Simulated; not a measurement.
## Single-point calculation, with input and output: Tl

- system: Tl (slab, 6 atoms in the cell)
- method: DFT PBEsol, scalar-relativistic, plane waves, PAW, no spin polarisation

The structure derives from an entry of the Crystallography Open Database. It belongs to a series of runs on one base structure; here: the film alone at its places in the stack. Figures and captions count atoms from 1; the log counts them from 0 in places.

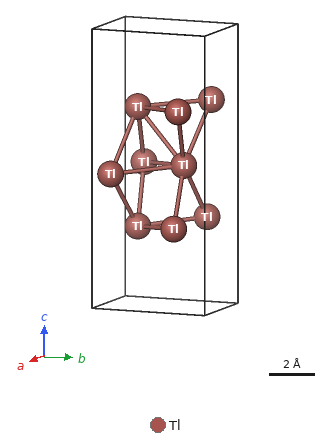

Fig. 1: The structure (ball-and-stick view of the cell of the calculation, with the vacuum cut short, seen slightly off an axis).

### Input
```yaml
crystal:
  lattice:
    - [3.8417168266, 0.0, 0.0]
    - [0.0, 5.433008039, 0.0]
    - [0.0, 0.0, 30.831352575]
  atoms:
    - { symbol: Tl, position: [0.4935752717, 0.2563564222, 0.571598178] }
    - { symbol: Tl, position: [-0.0063867216, 0.7234938949, 0.5811980333] }
    - { symbol: Tl, position: [0.9932490313, 0.1632161282, 0.6556763565] }
    - { symbol: Tl, position: [0.4932730326, 0.6649159431, 0.6645154967] }
    - { symbol: Tl, position: [0.492434396, 0.2560201423, 0.7462443381] }
    - { symbol: Tl, position: [0.9925957243, 0.7617644765, 0.752890549] }
basis:
  ecutwfc: 420
kpoints:
  mp_grid: { grid: [9, 7, 1] }
hamiltonian:
  xc: pbesol
scf:
  occupations: { method: gaussian, width: 0.1 }
output:
  forces: true
  stress: true
  eigenvalues: true
  write_density: true
  write_potential: true
  elf: true
  volumetric_format: npy
efield:
  axis: 3
  dipole_correction: true
  ramp_width: 0.04
```

Run on 4 threads of Arm Neoverse V2, 24 GiB of memory available, shared host.

Launched with:
```bash
dft run input.yaml --threads 4 --pin off --max-ram 10240MiB --backend cpu --events-out ev --progress --plain --runs-dir out
```

### Output
```
Engine: dft, aarch64-unknown-linux-gnu
Pseudopotentials: kind: paw
Pseudopotential: Tl, paw, valence charge 13, recommended cutoff 420 eV (normal), Tl.paw
Functional definition: PBEsol
  exchange = pbesol_x
  correlation = pbesol_c
Crystal: 6 atoms, lattice volume = 643.514 Å³
Basis set: ecut = 420 eV, 12565 PW (Γ), exchange–correlation on 54×80×432 points (8 copies of the dense FFT grid, shifted against one another)
Bands: 47, of which v1, the nominal top of the filled ones, is band 39 counted from 1 (38 counted from 0)
Symmetry: 1 space group operations
Space group: P1 (ITA 1), of the structure as read, at distance tolerance 8.6e-5 Å
k-points: 32 of 63 (time reversal used)
Non-local potential: Tl, projectors of the file, l = 0: 2, l = 1: 2, l = 2: 2, l = 3: 1
PAW form: soft (Blöchl's): semilocal exchange-correlation on the pseudo side does not see the compensation charge
PAW frozen core: Tl, regenerated for the run's functional, and the local potential with it (the file was generated under x = pbe(κ = 0.804, μ = 0.2195149727645171), c = pbe(β = 0.06672455060314922))
PAW one-centre angular grid: Tl, 590 points (default); XC on 64 Gauss nodes
Initial density: superposition of atomic densities (neutral atoms: chi_scale 0, normalization atom), corrected by the library's trained network
Initial wavefunctions: pseudopotential atomic-orbital guess
Functional: x = pbesol(κ = 0.804, μ = 0.12345679012345678), c = pbesol(β = 0.046)
SCF iter   1: F=—  HF=-67773.092957 eV  |F-HF|=—  |Δ(HF+E_count)|=         —  Δρ=1.69e-3  dr2=4.09e-2  ethr=1.77e-3  p=0.009 e·Å  D=2.42e-3 V/Å  ΔV_dip=-0.07 eV  dr2_dipole=3.71e-5  V_vac-E_F(+/−)=3.82/3.89 eV  ⟨swp⟩=9.1  Hψ=6906  notcnv=0  defer=2
efield: sawtooth ramp at fractional position 0.1422 (placed from the atoms, in the widest stretch of the axis that holds none; the zero of the levels goes with the place), width 0.0400; the density the first Hamiltonian is built on has a dipole p = 0.009 e·Å; the dipole correction subtracts the counter field D = 2.42e-3 V/Å, which shifts the + side's vacuum level by -0.07 eV against the − side's; the planar-averaged density in the ramp window peaks in size at 3.6e-7 e/Å³
preconditioner: auto → LDOS  [metal: Δε(μ)=0.002 eV  Ē_g=12.043 eV  σ=0.100 eV  W_gap=0.01  n_scr=66 (ndim 8)  ℏωp=12.9 eV  f_vac=0.686  D(μ)=4.52/eV (n_scr^D=10)  β→1.0]
SCF iter   2: F=—  HF=-67773.085701 eV  |F-HF|=—  |Δ(HF+E_count)|=   7.26e-3  Δρ=1.40e-3  dr2=1.51e-2  ethr=5.24e-5  p=0.006 e·Å  D=1.77e-3 V/Å  ΔV_dip=-0.05 eV  dr2_dipole=2.26e-5  V_vac-E_F(+/−)=3.81/3.86 eV  ⟨swp⟩=2.0  Hψ=3047  notcnv=0  defer=44
SCF iter   3: F=—  HF=-67773.081793 eV  |F-HF|=—  |Δ(HF+E_count)|=   3.91e-3  Δρ=3.00e-4  dr2=1.62e-3  ethr=1.94e-5  p=0.006 e·Å  D=1.71e-3 V/Å  ΔV_dip=-0.05 eV  dr2_dipole=3.04e-7  V_vac-E_F(+/−)=3.80/3.85 eV  ⟨swp⟩=2.0  Hψ=2675  notcnv=0  defer=44
SCF iter   4: F=—  HF=-67773.081463 eV  |F-HF|=—  |Δ(HF+E_count)|=   3.31e-4  Δρ=1.03e-4  dr2=1.69e-4  ethr=2.08e-6  p=0.006 e·Å  D=1.63e-3 V/Å  ΔV_dip=-0.05 eV  dr2_dipole=5.00e-7  V_vac-E_F(+/−)=3.78/3.83 eV  ⟨swp⟩=2.1  Hψ=2641  notcnv=0  defer=44
SCF iter   5: F=—  HF=-67773.081436 eV  |F-HF|=—  |Δ(HF+E_count)|=   2.70e-5  Δρ=3.21e-5  dr2=1.16e-5  ethr=2.17e-7  p=0.006 e·Å  D=1.58e-3 V/Å  ΔV_dip=-0.05 eV  dr2_dipole=4.01e-9  V_vac-E_F(+/−)=3.77/3.82 eV  ⟨swp⟩=2.0  Hψ=2676  notcnv=0  defer=44
SCF iter   6: F=—  HF=-67773.081343 eV  |F-HF|=—  |Δ(HF+E_count)|=   9.28e-5  Δρ=8.04e-6  dr2=5.44e-7  ethr=1.49e-8  p=0.006 e·Å  D=1.58e-3 V/Å  ΔV_dip=-0.05 eV  dr2_dipole=8.06e-9  V_vac-E_F(+/−)=3.77/3.82 eV  ⟨swp⟩=2.0  Hψ=2682  notcnv=0  defer=44
SCF iter   7: F=-67773.081344 eV  HF=-67773.081344 eV  |F-HF|=9.52e-9  |Δ(HF+E_count)|=   1.09e-6  Δρ=2.55e-6  dr2=6.83e-8  ethr=1.28e-10  p=0.006 e·Å  D=1.58e-3 V/Å  ΔV_dip=-0.05 eV  dr2_dipole=1.62e-9  V_vac-E_F(+/−)=3.77/3.82 eV  ⟨swp⟩=20.1  Hψ=13599  notcnv=0
SCF 1 converged in 7 iterations: F = -67773.081344 eV  dr2 = 6.83e-8
  greatest PAW one-centre occupation: 0.963 electrons in one spin orbital (limit 2), on the Tl atom at site 5 (counted from 0), in its partial waves of l = 2
```

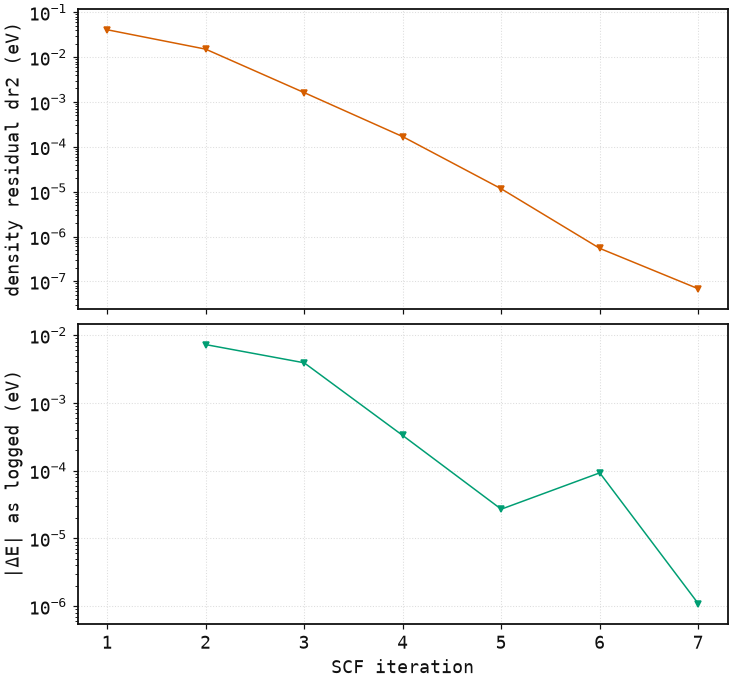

Fig. 2: Convergence of the self-consistent field: density residual dr2 and size of the energy change against the SCF iteration. The residual falls at every step.

```
WARN: The input density's exchange-correlation potential varies sharply where the density is thin. Do not read a vacuum level from v_tot or v_xc, or from such a field of the output density. On a cell that repeats whose density bears no net charge and no dipole along the vacuum's axis use v_es (v_loc + v_h of the components); under efield.dipole_correction with no amplitude use v_es + v_field, which holds any external_charges[].barrier, or the levels of the report's work_function block, which leave it out; under a non-zero efield.amplitude the vacuum is tilted and has no level; on a cell that repeats and bears such a dipole with no correction it is tilted too, and efield.dipole_correction with no amplitude gives each side of its ramp a level where efield: is served; in a cell that repeats whose density bears a net charge (total_charge, or a fill off its count) it is curved and has none; of a slab under crystal.periodic whose density bears no net charge use v_es, which has a level on each side, short of where the two are joined; of another it falls or rises all the way out and has none; of a slab beside external_charges read slab_vacuum_level instead, which it has where they leave it neutral. The grid or the basis barely resolves most such structure, and the values can differ between equally converged runs; as a rule a tighter scf.convergence.dr2_threshold does not remove it. Where the density itself ripples (under the LDA too) a higher basis.ecutwfc lessens it. The files hold the spikes' plane waves up to the density's cutoff. Files: v_tot and the like, and their columns of v_z.tsv (output.write_potential); v_xc and the like, and their columns of v_comp_z.tsv (output.write_potential_components); where files of the output density stand in their place, no point of their own thin density is over the threshold below, and this is of outcome.potential() and, of a run that writes arrays (npy), the arrays of these names. Measured: with its Gaussian average of σ = 0.25 Å subtracted twice, the exchange-correlation potential is over 0.1 eV at 1 of the grid points where the equally averaged density (valence and model cores) is under 1e-3 e/Å³, and 0.101 eV at the most among them, at an averaged density of 7.6e-8 e/Å³. See output.write_potential in the manual, Limitations
SCF converged after 7 iterations
Free energy (F): -67773.081344 eV
Harris-Foulkes:  -67773.081344 eV  (|F-HF|=9.52e-9)
Internal energy: -67773.059010 eV  (E = F + TS)
E sigma→0 (E₀):  -67773.070177 eV
Entropy (-TS):   -0.022334 eV (-3.722 meV/atom)
Fermi energy:    -0.042795 eV
Dipole field:    D = 0.001547 V/Å  (p = 0.005501 e·Å, saw-weighted, corrected)
Work function:   Φ+ = 3.7712 eV   Φ− = 3.8189 eV
Levels:          The Fermi level and band energies are counted from a zero that moves with the ramp; work functions are not
--- Per-component energies (eV) ---
  E_band       = -763.179199
  E_kinetic    = 1999.892071
  E_local      = -81469.245614  (includes V_loc(G=0)·N_el)
  E_nonlocal   = 1914.815427
  E_hartree    = 39641.898355
  E_xc         = -1371.494163
  E_vxc        = -851.514051  (∫ρ·V_xc dr)
  E_paw        = -60104.251269  (= ΣΔE_a)
  E_vpaw       = -1640.901539  (= ΣTr[D̂ρ^β])
  E_aug_tail   = 0.000203  (compensation charges beyond the density's cutoff)
  E_efield     = 0.000004  (sawtooth field / dipole correction)
  E_vefield    = 0.000841  (∫n·V_field dr)
  E_ewald      = 31615.096386
  E_core_change = 0.229590  (= ΣΔE_core)
  E_smearing   = -0.022334  (= −TS)
  E_closure    = -0.000000  (closes the sum)
  Σ components = -67773.081344   (vs F -67773.081344, Δ=0.00e0)
--- Forces (eV/Å), atoms counted from 1 ---
  atom   1  Tl    -0.00026579    -0.26416887    -0.13473557
  atom   2  Tl    -0.00067633     0.25282951    -0.31123887
  atom   3  Tl    -0.00032426     0.04840128     0.27091193
  atom   4  Tl     0.00020605     0.00307004     0.23510187
  atom   5  Tl     0.00076177    -0.02750450     0.03098114
  atom   6  Tl     0.00030010    -0.01264597    -0.09102438
  max |Σ_I F_I| component: 1.85e-5 eV/Å
--- Stress (GPa, compression-positive) ---
       -0.360853       0.000176       0.001326
        0.000176      -0.371575      -0.002402
        0.001326      -0.002402       0.234322
  P = ⅓ Tr σ = -0.1660 GPa (-1.660 kbar)
--- Band table (eV; the first three rows and the last of 32) ---
  k-point 0: bands = ["-11.8719", "-11.8587", "-11.8533", "-11.8223", "-11.7923", "-11.7830", "-11.7654", "-11.6991", "-11.6952", "-11.6755", "-11.6148", "-11.5829", "-11.5684", "-11.4345", "-11.3905", "-11.3666", "-11.3406", "-11.2928", "-11.2906", "-11.2594", "-11.2580", "-11.2144", "-11.1637", "-11.1482", "-11.1259", "-11.0893", "-11.0544", "-11.0009", "-10.9722", "-10.9506", "-9.8420", "-8.3787", "-6.2340", "-4.6968", "-3.7003", "-3.2102", "-1.9129", "-1.3787", "-1.1072", "0.5850", "1.0996", "1.8257", "2.6637", "3.2143", "3.3278", "3.6760", "4.0765"]
  k-point 1: bands = ["-11.8580", "-11.8472", "-11.8253", "-11.7829", "-11.7791", "-11.7720", "-11.7365", "-11.6766", "-11.6635", "-11.6534", "-11.6036", "-11.5748", "-11.5661", "-11.4299", "-11.3982", "-11.3921", "-11.3555", "-11.3042", "-11.2968", "-11.2764", "-11.2686", "-11.2287", "-11.1830", "-11.1625", "-11.1266", "-11.0971", "-11.0629", "-11.0382", "-11.0032", "-10.9893", "-9.7225", "-8.2675", "-6.1537", "-5.5598", "-4.3908", "-3.0804", "-1.5257", "-1.2755", "-0.2620", "1.1806", "1.3697", "1.9848", "2.2015", "3.3058", "3.4839", "3.7788", "4.0767"]
  k-point 2: bands = ["-11.8159", "-11.8016", "-11.7624", "-11.7333", "-11.7310", "-11.7074", "-11.6703", "-11.6260", "-11.5970", "-11.5808", "-11.5798", "-11.5675", "-11.5288", "-11.4680", "-11.4182", "-11.4155", "-11.3790", "-11.3430", "-11.3157", "-11.3137", "-11.3012", "-11.2611", "-11.2188", "-11.1883", "-11.1703", "-11.1394", "-11.1347", "-11.0933", "-11.0763", "-11.0510", "-9.3618", "-7.9354", "-6.8110", "-5.9200", "-5.4331", "-3.7980", "-1.2471", "0.4072", "0.9224", "1.4492", "1.7802", "2.4455", "2.6386", "3.5304", "3.7629", "3.9343", "4.0870"]
  k-point 31: bands = ["-11.8255", "-11.7963", "-11.7843", "-11.7353", "-11.7081", "-11.6900", "-11.6697", "-11.6197", "-11.5894", "-11.5528", "-11.5325", "-11.4981", "-11.4663", "-11.4328", "-11.4167", "-11.3826", "-11.3520", "-11.3381", "-11.3076", "-11.2838", "-11.2657", "-11.2503", "-11.2328", "-11.2242", "-11.2018", "-11.1849", "-11.1571", "-11.1422", "-11.1157", "-11.0931", "-7.3937", "-6.2563", "-6.0514", "-5.1383", "-4.6308", "-4.3865", "-1.1189", "-0.8804", "-0.5162", "0.0218", "0.8131", "1.2969", "1.6482", "1.7829", "2.3035", "2.6252", "2.9968"]
```

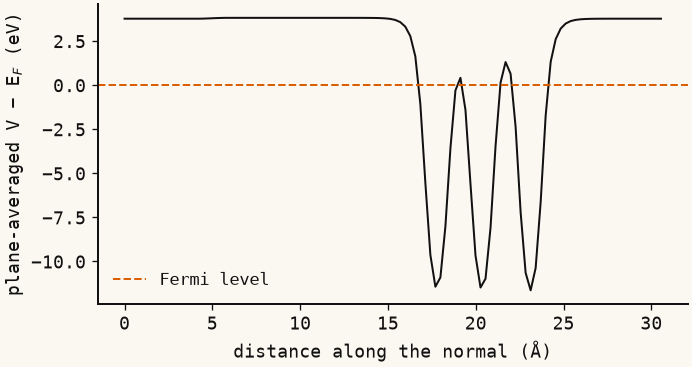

Fig. 3: Plane average of the electrostatic potential energy of an electron across the cell, from the Fermi level. The vacuum level lies 3.77 eV above the Fermi level on the upper side and 3.82 eV on the lower.

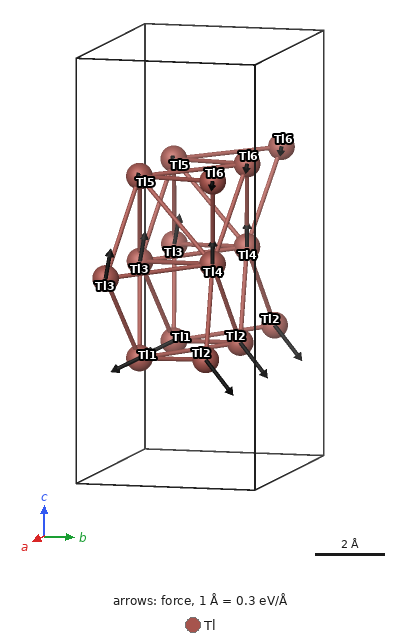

Fig. 4: Forces on the atoms as black arrows (ball-and-stick view of the 2 × 1 repeat of the cell, with the vacuum cut short, seen slightly off an axis; atoms are numbered from 1 in the order of the input). The largest act on Tl2 (0.40 eV/Å); Tl1 (0.30 eV/Å); Tl3 (0.28 eV/Å); Tl4 (0.24 eV/Å). The geometry is not a stationary point of this energy.

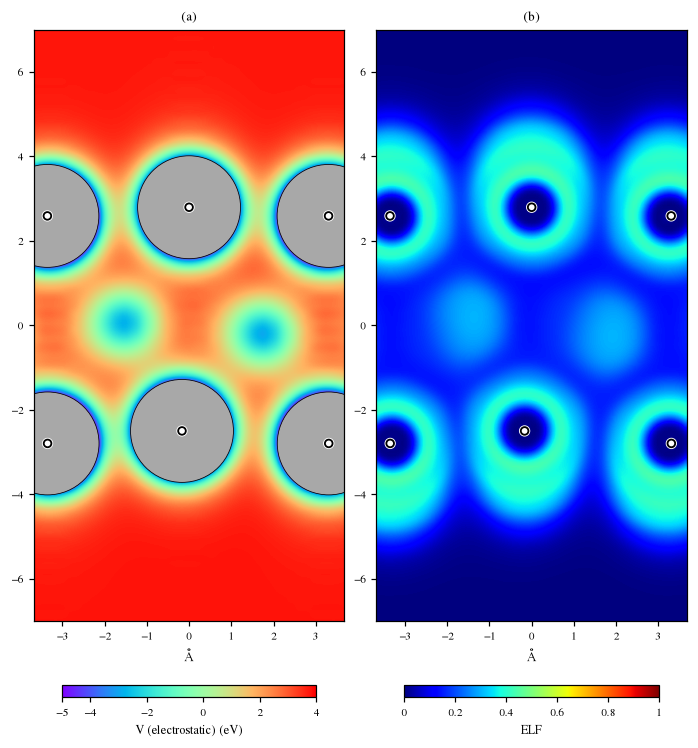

Fig. 5: (a) electrostatic potential (local pseudopotential plus Hartree) felt by an electron; (b) ELF on the (11̄0) plane of the calculation cell, a cut from vacuum to vacuum. Circles mark the nuclei in the plane (Tl). Grey discs, where drawn, cover atomic cores. Atoms in the plane: Tl. Tl–Tl (3.20 Å): the ELF is about 0.20 at the midpoint (no shared electron pair). Tl–Tl (3.31 Å): the ELF is about 0.20 at the midpoint; no shared electron pair. Tl–Tl (3.36 Å): the ELF is about 0.20 at the midpoint (no shared electron pair). Tl–Tl (3.49 Å): the ELF is about 0.15 at the midpoint; no localised pair between them. In a PAW calculation such maps are meaningful between the atoms, not at the nuclei.

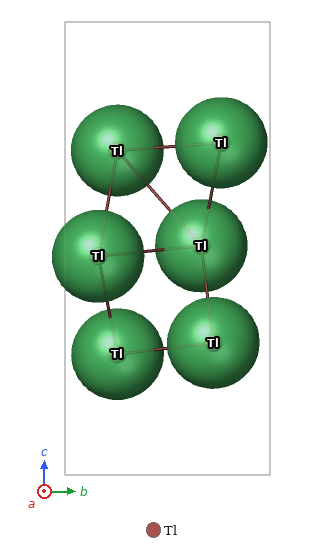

Fig. 6: Isosurface of the valence charge density (pseudo) at 0.3 e/Å³ (green), seen along the a axis. Sticks mark near contacts. At this value the density breaks into separate islands; it holds about 80 % of the electrons treated as valence (semicore included). It is pinched off along the Tl–Tl (3.20 Å), Tl–Tl (3.27 Å), Tl–Tl (3.31 Å) and Tl–Tl (3.36 Å) contacts. On the grid the lowest density along these lines, outside the cores, is 0.17 e/Å³ (Tl–Tl, 3.20 Å), 0.15 e/Å³ (Tl–Tl, 3.27 Å), 0.14 e/Å³ (Tl–Tl, 3.31 Å) and 0.13 e/Å³ (Tl–Tl, 3.36 Å).

### Summary

- outcome: converged
- electrons treated: 78
- free energy: −67773.0813 eV
- work function, top face: 3.77 eV
- work function, bottom face: 3.82 eV
- Fermi energy: −0.043 eV
- gap on the k-point mesh: none (metallic)
- work function (upper face): 3.77 eV
- largest force (length of the vector): 0.401 eV/Å
- wall time: 25 s (CPU time 97 s)
- peak memory: 1.3 GiB

### Remarks

Warnings of the run: the exchange-correlation potential is rough where the density is thin. Spin–orbit coupling is left out, which matters for Tl.
